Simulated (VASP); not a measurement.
# Bi2S3 (Bismuthinite): structure and properties in VASP, part 4 of 5

Wanted: the relaxed cell of Bi2S3 (Bismuthinite) and its properties. The start is a cell from a database of measured crystal structures.

VASP 6.6.1, plane waves and PAW; the level of theory is named at each step.

So far, gap on the k-mesh (eV): step 2 (relaxing cell and atoms (optB86b-vdW)) 1.27; step 5 (total and projected DOS (optB86b-vdW)) 1.23. The relaxed cell has a, b, c = 11.267, 3.993, 11.041 Å (conventional setting).

### 6. Independent-particle dielectric function (optB86b-vdW)

Level of this step: optB86b-vdW; plane waves and PAW (Bi_d, S) (VASP).

LOPTICS sums transitions from filled to empty bands. NBANDS is raised for it.

Contents of INCAR:

```
SYSTEM = Bi2S3
PREC = Accurate
ENCUT = 400
EDIFF = 1E-06
NELM = 100
ISMEAR = 0
SIGMA = 0.05
LREAL = .FALSE.
ALGO = Normal
GGA = MK
AGGAC = 0
LUSE_VDW = .TRUE.
PARAM1 = 0.1234
PARAM2 = 1
LASPH = .TRUE.
NBANDS = 256
LORBIT = 11
LWAVE = .FALSE.
LCHARG = .FALSE.
KPAR = 8
LOPTICS = .TRUE.
NEDOS = 1500
CSHIFT = 0.1
```

Contents of POSCAR:

```
Bi2S3
1.0
   11.2670334056      0.0000000000      0.0000000000
    0.0000000000      3.9934756323      0.0000000000
    0.0000000000      0.0000000000     11.0408940937
Bi S
8 12
Direct
    0.5079666653      0.2500000000      0.1746960804
    0.9920333347      0.7500000000      0.6746960804
    0.0079666653      0.2500000000      0.3253039196
    0.4920333347      0.7500000000      0.8253039196
    0.6647133018      0.7500000000      0.4674614958
    0.8352866982      0.2500000000      0.9674614958
    0.1647133018      0.7500000000      0.0325385042
    0.3352866982      0.2500000000      0.5325385042
    0.6227484775      0.7500000000      0.0569125852
    0.8772515225      0.2500000000      0.5569125852
    0.1227484775      0.7500000000      0.4430874148
    0.3772515225      0.2500000000      0.9430874148
    0.7174425247      0.2500000000      0.3044650375
    0.7825574753      0.7500000000      0.8044650375
    0.2174425247      0.2500000000      0.1955349625
    0.2825574753      0.7500000000      0.6955349625
    0.4499823111      0.7500000000      0.3704192596
    0.0500176889      0.2500000000      0.8704192596
    0.9499823111      0.7500000000      0.1295807404
    0.5500176889      0.2500000000      0.6295807404
```

Contents of KPOINTS:

```
Automatic mesh
0
Gamma
3 8 3
0 0 0
```

The projector-augmented-wave data sets are Bi_d and S (PBE family, release 64).

Run with:

```sh
mpirun -np 8 vasp_std
```

The program printed:

```text
[banner, memory and clock lines left out]
running    8 mpi-ranks, on    1 nodes
 distrk:  each k-point on    1 cores,    8 groups
 distr:  one band on    1 cores,    1 groups

 POSCAR found type information on POSCAR BiS
 POSCAR found :  2 types and      20 ions
 [... a notice as in an earlier step ...]

 [... a notice as in an earlier step ...]

 [... a notice as in an earlier step ...]

 [... a notice as in an earlier step ...]

 LDA part: xc-table for (Slater+PW92), standard interpolation
 POSCAR, INCAR and KPOINTS ok, starting setup
 FFT: planning ... GRIDC
 FFT: planning ... GRID_SOFT
 FFT: planning ... GRID
 WAVECAR not read
 entering main loop
       N       E                     dE             d eps       ncg     rms          rms(c)
DAV:   1     0.190775508249E+04    0.19078E+04   -0.60729E+04 10240   0.679E+02
DAV:   2     0.243968320099E+03   -0.16638E+04   -0.15121E+04 10240   0.205E+02
DAV:   3    -0.364812440017E+02   -0.28045E+03   -0.26576E+03 11736   0.982E+01
DAV:   4    -0.502612169848E+02   -0.13780E+02   -0.13665E+02 12672   0.227E+01
DAV:   5    -0.507899271128E+02   -0.52871E+00   -0.52846E+00 13520   0.393E+00    0.163E+01
DAV:   6    -0.450091514961E+02    0.57808E+01   -0.16683E+00 15400   0.506E+00    0.110E+01
DAV:   7    -0.451005837275E+02   -0.91432E-01   -0.19616E+00 12608   0.173E+00    0.699E+00
DAV:   8    -0.451302968495E+02   -0.29713E-01   -0.16095E-01 14184   0.119E+00    0.160E+00
DAV:   9    -0.451066376317E+02    0.23659E-01   -0.22291E-02 14304   0.547E-01    0.349E-01
DAV:  10    -0.451077816208E+02   -0.11440E-02   -0.58923E-03 12656   0.110E-01    0.147E-01
DAV:  11    -0.451081018844E+02   -0.32026E-03   -0.54322E-04 12936   0.411E-02    0.103E-01
DAV:  12    -0.451081221278E+02   -0.20243E-04   -0.13102E-04 14688   0.172E-02    0.261E-02
DAV:  13    -0.451081301166E+02   -0.79887E-05   -0.12963E-05 11848   0.760E-03    0.113E-02
DAV:  14    -0.451081303306E+02   -0.21403E-06   -0.20383E-06 11224   0.304E-03
   1 F= -.45108130E+02 E0= -.45108130E+02  d E =-.298630E-11
 optical routines
 imaginary and real dielectric function
 recalculating local potential from charge density
 direction            1
 direction            2
 direction            3
```

It took 11 min on 8 MPI ranks of AMD EPYC 7R43, shared host; peak memory 19 GiB.

From OUTCAR (step 6):

```text
   k-points           NKPTS =     20   k-points in BZ     NKDIM =     20   number of bands    NBANDS=    256

   NELECT =     192.0000    total number of electrons

 E-fermi :   5.5198

 k-point     1 :       0.0000    0.0000    0.0000
  band No.  band energies     occupation
    ...
     92       4.8272      2.00000
     93       5.0634      2.00000
     94       5.0938      2.00000
     95       5.0947      2.00000
     96       5.1935      2.00000
     97       6.5305      0.00000
     98       7.0148      0.00000
     99       7.0887      0.00000
    100       7.4640      0.00000
    101       7.7111      0.00000
    ...

  Total       -0.1040734      0.0251033      0.0728181      0.0000000      0.0000000      0.0000000
  in kB       -0.3356490      0.0809612      0.2348471      0.0000000      0.0000000      0.0000000
  external PRESSURE =      -0.0066136 kB  Pullay stress =       0.0000000 kB

 POSITION                                       TOTAL-FORCE (eV/Angst)
 -----------------------------------------------------------------------------------
      5.72328      0.99837      1.92880        -0.010412     -0.000000     -0.005842
     11.17727      2.99511      7.44925         0.010412     -0.000000     -0.005842
      0.08976      0.99837      3.59165        -0.010412      0.000000      0.005842
      5.54376      2.99511      9.11209         0.010412      0.000000      0.005842
      7.48935      2.99511      5.16119        -0.008274     -0.000000      0.001663
      9.41120      0.99837     10.68164         0.008274     -0.000000      0.001663
      1.85583      2.99511      0.35925        -0.008274     -0.000000     -0.001663
      3.77769      0.99837      5.87970         0.008274     -0.000000     -0.001663
      7.01653      2.99511      0.62837        -0.002877     -0.000000     -0.001019
      9.88402      0.99837      6.14881         0.002877     -0.000000     -0.001019
      1.38301      2.99511      4.89208        -0.002877      0.000000      0.001019
      4.25051      0.99837     10.41253         0.002877      0.000000      0.001019
      8.08345      0.99837      3.36157         0.002258      0.000000      0.003456
      8.81710      2.99511      8.88201        -0.002258      0.000000      0.003456
      2.44993      0.99837      2.15888         0.002258     -0.000000     -0.003456
      3.18358      2.99511      7.67933        -0.002258     -0.000000     -0.003456
      5.06997      2.99511      4.08976        -0.001228     -0.000000     -0.001859
      0.56355      0.99837      9.61021         0.001228     -0.000000     -0.001859
     10.70348      2.99511      1.43069        -0.001228      0.000000      0.001859
      6.19707      0.99837      6.95113         0.001228      0.000000      0.001859
 -----------------------------------------------------------------------------------
    total drift:                               -0.000000     -0.000000      0.000000

  FREE ENERGIE OF THE ION-ELECTRON SYSTEM (eV)
  ---------------------------------------------------
  free  energy   TOTEN  =       -45.1081303306 eV

  energy  without entropy=      -45.1081303306  energy(sigma->0) =      -45.10813033

Total vdW correction in eV:     30.5520688

Total vdW correction in eV:     30.5520688

 plasma frequency squared (from intraband transitions) (eV^2)
  --------------------------------------------------------------------------------------
       0.000       0.000       0.000
       0.000       0.000      -0.000
       0.000      -0.000       0.000

[... 12 parts as in an earlier step ...]

[... 4 further parts left out ...]
```

These are independent-particle spectra without excitons or local fields, and fine structure depends on the mesh and on CSHIFT.

This step gave:

| Item | Value |
| --- | --- |
| electronic steps | 14 |
| bands | 256 |
| Fermi energy | 5.520 eV |
| pressure | -6.61e-4 GPa |

Table of imaginary dielectric function by photon energy; read off at these points:

```
photon energy (eV)      xx      yy      zz
               0.0       0       0       0
               1.0   0.485   0.499   0.687
               2.0    8.51    10.5    13.2
               2.8    20.8    31.9    28.1
               2.9    20.2    31.8    27.4
               3.0    19.1    30.6    27.6
               3.2    20.1    29.6    28.5
               3.5    21.2    24.7    22.0
               4.0    16.7    14.9    15.7
               5.0    8.44    6.47    6.89
               6.0    4.45    3.51    3.29
               7.0    2.91    2.91    2.49
               8.0    3.68    3.61    3.56
               9.0    3.76    4.12    3.82
              10.0    3.10    2.76    3.00
              11.0    2.27    1.95    2.26
              12.0    1.58    1.62    1.58
              13.0    1.06    1.16    1.15
              14.0   0.907   0.880   0.882
              15.0   0.703   0.674   0.736
              16.0   0.530   0.573   0.551
              17.0   0.423   0.405   0.441
              18.0   0.287   0.312   0.301
              19.0   0.241   0.255   0.249
              20.0   0.190   0.191   0.199
              21.0   0.159   0.150   0.162
              22.0   0.135   0.122   0.136
              23.0  0.0922  0.0885  0.0922
              24.0   0.133   0.124   0.127
```

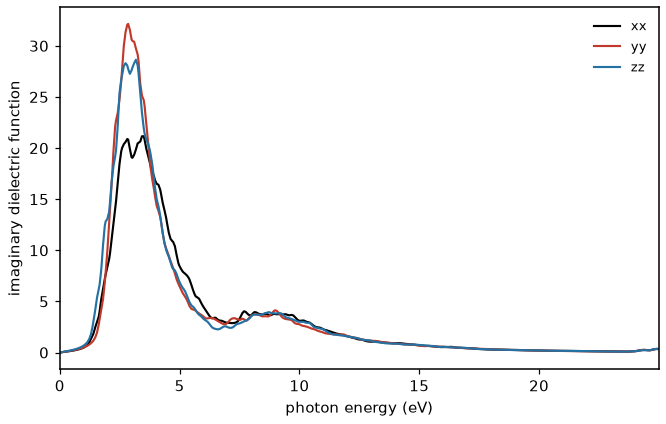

Imaginary dielectric function against photon energy.

The real dielectric function by photon energy:

```
photon energy (eV)       xx       yy       zz
                 0     14.5     16.5     17.1
                 1     16.4     18.6     19.7
                 2     21.5     29.9     24.6
                 3     9.60     6.98     8.15
                 4    -1.34    -7.64    -7.52
                 5    -4.61    -5.83    -5.72
                 6    -3.49    -2.79    -3.30
                 7   -0.983   -0.644   -0.831
                 8   -0.183   -0.172    0.322
                 9   -0.641   -0.876   -0.663
                10    -1.39    -1.48    -1.23
                11    -1.58    -1.36    -1.55
                12    -1.35    -1.20    -1.21
                13   -0.949   -0.921    -1.03
                14   -0.665   -0.704   -0.663
                15   -0.563   -0.541   -0.509
                16   -0.348   -0.353   -0.344
                17   -0.234   -0.224   -0.243
                18  -0.0796  -0.0739  -0.0600
                19   0.0562   0.0681   0.0698
                20    0.180    0.174    0.185
                21    0.287    0.284    0.296
                22    0.380    0.375    0.368
                23    0.482    0.483    0.478
                24    0.678    0.675    0.676
```

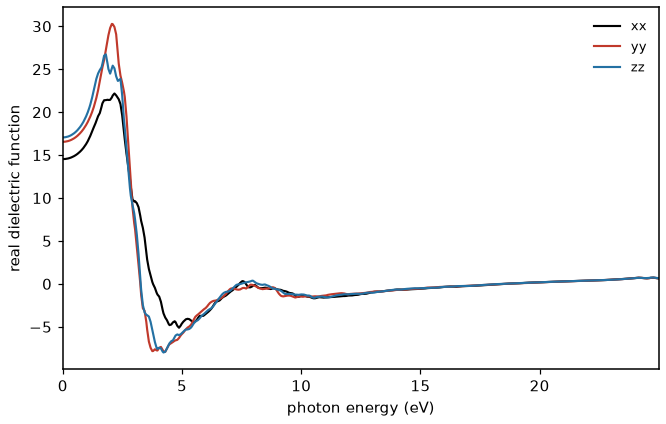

Real dielectric function, plotted against photon energy.

The mean of ε2 over directions passes 5 % of its top at 1.37 eV, against a least direct gap of 1.34 eV on this mesh, so absorption sets in close to the direct gap.

### 7. Core levels (optB86b-vdW)

Core levels shift with the potential at each site, so they tell like atoms on unlike sites apart.

INCAR, as its differences from that of step 6:

```diff
@@ -15,3 +15,3 @@
 LASPH = .TRUE.
-NBANDS = 256
+NBANDS = 119
 LORBIT = 11
@@ -19,5 +19,4 @@
 LCHARG = .FALSE.
-KPAR = 8
-LOPTICS = .TRUE.
-NEDOS = 1500
-CSHIFT = 0.1
+KPAR = 2
+NCORE = 4
+ICORELEVEL = 1
```

POSCAR is that of step 6.

Contents of KPOINTS:

```
Automatic mesh
0
Gamma
2 6 2
0 0 0
```

Run with:

```sh
mpirun -np 8 vasp_std
```

The program printed:

```text
[... set-up lines as in an earlier step ...]
 entering main loop
       N       E                     dE             d eps       ncg     rms          rms(c)
DAV:   1     0.209812803849E+04    0.20981E+04   -0.76703E+04  3824   0.146E+03
DAV:   2     0.288023415908E+03   -0.18101E+04   -0.17432E+04  4000   0.419E+02
DAV:   3    -0.260827950496E+02   -0.31411E+03   -0.29789E+03  4580   0.193E+02
DAV:   4    -0.495250587181E+02   -0.23442E+02   -0.22885E+02  4456   0.514E+01
DAV:   5    -0.507609715304E+02   -0.12359E+01   -0.12285E+01  5080   0.114E+01    0.164E+01
DAV:   6    -0.449583815213E+02    0.58026E+01   -0.10743E+01  5007   0.107E+01    0.115E+01
DAV:   7    -0.450994975741E+02   -0.14112E+00   -0.28391E+00  4736   0.343E+00    0.673E+00
DAV:   8    -0.451227963320E+02   -0.23299E-01   -0.31148E-01  4974   0.245E+00    0.689E-01
DAV:   9    -0.451040192139E+02    0.18777E-01   -0.59021E-02  4872   0.106E+00    0.422E-01
DAV:  10    -0.451053300049E+02   -0.13108E-02   -0.10211E-02  4814   0.254E-01    0.181E-01
DAV:  11    -0.451057758566E+02   -0.44585E-03   -0.76441E-04  5776   0.917E-02    0.103E-01
DAV:  12    -0.451058487767E+02   -0.72920E-04   -0.14663E-04  4484   0.378E-02    0.375E-02
DAV:  13    -0.451058670206E+02   -0.18244E-04   -0.40663E-05  4272   0.201E-02    0.168E-02
DAV:  14    -0.451058692468E+02   -0.22262E-05   -0.47285E-06  3739   0.670E-03    0.760E-03
DAV:  15    -0.451058696672E+02   -0.42037E-06   -0.31041E-06  3288   0.778E-03
   1 F= -.45105870E+02 E0= -.45105870E+02  d E =-.974722E-16
```

Run time: 2.8 min. Hardware: 8 MPI ranks; peak memory 4 GiB.

From OUTCAR (step 7):

```text
   NELECT =     192.0000    total number of electrons

 the core state eigenenergies are
   1-  1s -90629.6557  2s -16272.3563  2p -13912.7232  3s  -3920.3110  3p  -3246.5404
       3d  -2571.4617  4s   -892.0520  4p   -671.3848  4d   -419.6229  4f   -142.4018
       5s   -147.5150  5p    -85.6174
   2-  1s -90629.6557  2s -16272.3563  2p -13912.7232  3s  -3920.3110  3p  -3246.5404
       3d  -2571.4617  4s   -892.0520  4p   -671.3848  4d   -419.6229  4f   -142.4018
       5s   -147.5150  5p    -85.6174
   3-  1s -90629.6557  2s -16272.3563  2p -13912.7232  3s  -3920.3110  3p  -3246.5404
       3d  -2571.4617  4s   -892.0520  4p   -671.3848  4d   -419.6229  4f   -142.4018
       5s   -147.5150  5p    -85.6174
   4-  1s -90629.6557  2s -16272.3563  2p -13912.7232  3s  -3920.3110  3p  -3246.5404
       3d  -2571.4617  4s   -892.0520  4p   -671.3848  4d   -419.6229  4f   -142.4018
       5s   -147.5150  5p    -85.6174
   5-  1s -90629.6598  2s -16272.3610  2p -13912.7279  3s  -3920.3155  3p  -3246.5448
       3d  -2571.4662  4s   -892.0555  4p   -671.3881  4d   -419.6262  4f   -142.4050
       5s   -147.5162  5p    -85.6178
   6-  1s -90629.6598  2s -16272.3610  2p -13912.7279  3s  -3920.3155  3p  -3246.5448
       3d  -2571.4662  4s   -892.0555  4p   -671.3881  4d   -419.6262  4f   -142.4050
       5s   -147.5162  5p    -85.6178
   7-  1s -90629.6598  2s -16272.3610  2p -13912.7279  3s  -3920.3155  3p  -3246.5448
       3d  -2571.4662  4s   -892.0555  4p   -671.3881  4d   -419.6262  4f   -142.4050
       5s   -147.5162  5p    -85.6178
   8-  1s -90629.6598  2s -16272.3610  2p -13912.7279  3s  -3920.3155  3p  -3246.5448
       3d  -2571.4662  4s   -892.0555  4p   -671.3881  4d   -419.6262  4f   -142.4050
       5s   -147.5162  5p    -85.6178
   9-  1s  -2392.8285  2s   -198.9171  2p   -143.6886
[...]
19-  1s  -2392.9605  2s   -199.0411  2p   -143.8133
  20-  1s  -2392.9605  2s   -199.0411  2p   -143.8133

 E-fermi :   5.5406

Total vdW correction in eV:     30.5520973

  Total       -0.0584212      0.0301940      0.0133424      0.0000000      0.0000000      0.0000000
  in kB       -0.1884152      0.0973792      0.0430309      0.0000000      0.0000000      0.0000000
  external PRESSURE =      -0.0160017 kB  Pullay stress =       0.0000000 kB

 POSITION                                       TOTAL-FORCE (eV/Angst)
 -----------------------------------------------------------------------------------
      5.72328      0.99837      1.92880        -0.007842     -0.000000     -0.003440
     11.17727      2.99511      7.44925         0.007842     -0.000000     -0.003440
      0.08976      0.99837      3.59165        -0.007842      0.000000      0.003440
      5.54376      2.99511      9.11209         0.007842     -0.000000      0.003440
      7.48935      2.99511      5.16119        -0.008383      0.000000     -0.000775
      9.41120      0.99837     10.68164         0.008383      0.000000     -0.000775
      1.85583      2.99511      0.35925        -0.008383     -0.000000      0.000775
      3.77769      0.99837      5.87970         0.008383      0.000000      0.000775
      7.01653      2.99511      0.62837         0.000595     -0.000000     -0.001402
      9.88402      0.99837      6.14881        -0.000595      0.000000     -0.001402
      1.38301      2.99511      4.89208         0.000595     -0.000000      0.001402
      4.25051      0.99837     10.41253        -0.000595      0.000000      0.001402
      8.08345      0.99837      3.36157         0.000488     -0.000000      0.003373
      8.81710      2.99511      8.88201        -0.000488      0.000000      0.003373
      2.44993      0.99837      2.15888         0.000488     -0.000000     -0.003373
      3.18358      2.99511      7.67933        -0.000488      0.000000     -0.003373
      5.06997      2.99511      4.08976         0.002364      0.000000     -0.003196
      0.56355      0.99837      9.61021        -0.002364     -0.000000     -0.003196
     10.70348      2.99511      1.43069         0.002364      0.000000      0.003196
      6.19707      0.99837      6.95113        -0.002364      0.000000      0.003196
 -----------------------------------------------------------------------------------
    total drift:                               -0.000000     -0.000000      0.000000

  FREE ENERGIE OF THE ION-ELECTRON SYSTEM (eV)
  ---------------------------------------------------
  free  energy   TOTEN  =       -45.1058696672 eV

  energy  without entropy=      -45.1058696672  energy(sigma->0) =      -45.10586967

Total vdW correction in eV:     30.5520806

[... 16 parts as in an earlier step ...]

[... 1 further part left out ...]
```

These are scalar-relativistic Kohn-Sham levels of the ground state, with no core hole, so they are not binding energies.

This step gave:

| Property | Result |
| --- | --- |
| electronic steps | 15 |
| bands | 119 |
| irreducible k points | 16 |
| Fermi energy | 5.541 eV |
| pressure | -0.001600 GPa |
| valence top at k | 0.5, 0, 0 |
| gap on the k-mesh | 1.268 eV |

Kohn-Sham core levels. Core levels, by row, the first 40 of 132 rows:

```
atom  shell  level below the valence-band top (eV)
 Bi1     1s                                  90635
 Bi1     2s                                  16278
 Bi1     2p                                  13918
 Bi1     3s                                   3926
 Bi1     3p                                   3252
 Bi1     3d                                   2577
 Bi1     4s                                  897.3
 Bi1     4p                                  676.6
 Bi1     4d                                  424.9
 Bi1     4f                                  147.7
 Bi1     5s                                  152.8
 Bi1     5p                                  90.88
 Bi2     1s                                  90635
 Bi2     2s                                  16278
 Bi2     2p                                  13918
 Bi2     3s                                   3926
 Bi2     3p                                   3252
 Bi2     3d                                   2577
 Bi2     4s                                  897.3
 Bi2     4p                                  676.6
 Bi2     4d                                  424.9
 Bi2     4f                                  147.7
 Bi2     5s                                  152.8
 Bi2     5p                                  90.88
 Bi3     1s                                  90635
 Bi3     2s                                  16278
 Bi3     2p                                  13918
 Bi3     3s                                   3926
 Bi3     3p                                   3252
 Bi3     3d                                   2577
 Bi3     4s                                  897.3
 Bi3     4p                                  676.6
 Bi3     4d                                  424.9
 Bi3     4f                                  147.7
 Bi3     5s                                  152.8
 Bi3     5p                                  90.88
 Bi4     1s                                  90635
 Bi4     2s                                  16278
 Bi4     2p                                  13918
 Bi4     3s                                   3926
```

The S 1s level differs by about 0.1 eV between unlike sites.

[end of part 4 of 5]

[Lines on the potential files, build, host, timing and source positions are cut from VASP's logs without a mark.]

[Logs are printed without paths, hosts, clocks, repeated set-up lines and the standing remarks that a program may print on its own settings, such as how far it seeks lower states.]

[Hosts, paths, dates, database ids (printed as entryN), source tags and the programs' standing remarks are cut or masked in the printed files.]

[A measured line is paired with the nearest computed mode of its activity, which favours agreement.]

[In band tables of VASP the shares of atoms and orbitals are scaled to a sum of 1 inside the atoms' spheres.]
